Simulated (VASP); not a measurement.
# Band structure of AgI

AgI, cubic, space group F4̄3m (No. 216), with a = 6.473 Å. The bands below were taken from an LDA calculation by VASP (a plane-wave cutoff of 350 eV and 6 × 6 × 6 k-points). Dots are the computed points. Zero is the top of the valence band.

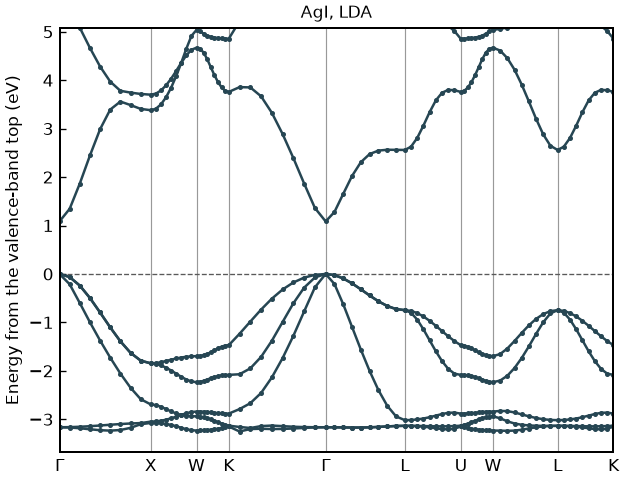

**Where on the path is the highest filled state?** At Γ.

**Where does the lowest empty state lie?** At Γ.

**Is the gap on this path direct, and how large is it?** Direct, 1.08 eV.

Gaps from LDA tend to fall short of measured ones, often by a third or more. Spin–orbit coupling is left out; with I in the crystal it would split and shift some of these bands, gaps included.

The run (VASP, SCF and bands, LDA, AgI, 2 atoms, k-mesh 6×6×6, cutoff 350 eV) took 30 s on 4 MPI ranks of AMD EPYC 7R43 (Zen 3), shared host.
